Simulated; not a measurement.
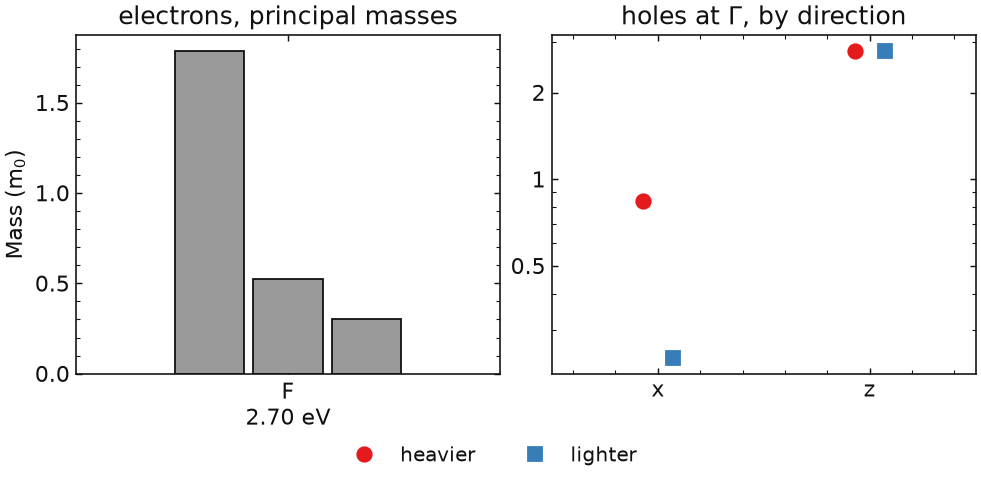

Effective masses at the band extrema of KLuS2, space group R-3m, 4 atoms in the primitive cell, in a cell relaxed beforehand (a = 3.951 Å, c = 21.903 Å (hexagonal axes)), in units of the free-electron mass, from finite differences of the levels. Left, the three principal masses of each conduction valley, with its energy above the valence top; right, the masses of the bands that meet at the valence top.

Level of theory: r2SCAN, built-in PAW set, no spin polarisation, no spin-orbit coupling, 8×8×8 k mesh, 500 eV cutoff, fixed occupations.

What are the masses of the lowest valley?

Answer. It lies at F, 2.70 eV above the valence top, with principal masses 1.78, 0.523 and 0.3. Its 3 equivalent valleys give a density-of-states mass N^(2/3) (m1 m2 m3)^(1/3) = 1.36.

How do the hole masses depend on direction?

Answer. Along x (in the plane) 0.84 and 0.239; along z (along c) 2.8 and 2.8.

Not shown: a further valence band at Γ, 0.323 eV under the top.

Spin-orbit coupling is left out, which matters for Lu. The PAW data sets were made with another functional. LDA, GGA and most meta-GGA functionals understate gaps. Semilocal functionals put the filled 4f levels of Lu too high. Without spin-orbit coupling the bands that meet at the top aren't the heavy and light holes of experiment. An understated gap makes light masses too light.

Cost: the run behind this (4 atoms in its input) needed 20 s of wall time on one thread of Intel Xeon Platinum 8488C (Sapphire Rapids), with a peak memory of 0.67 GiB. Command: `dft run input.yaml --threads 1 --pin off --max-ram 3072MiB --backend cpu --events-out ev --progress --plain --runs-dir out`. The host was shared, so the time is rough. The program was a development build.
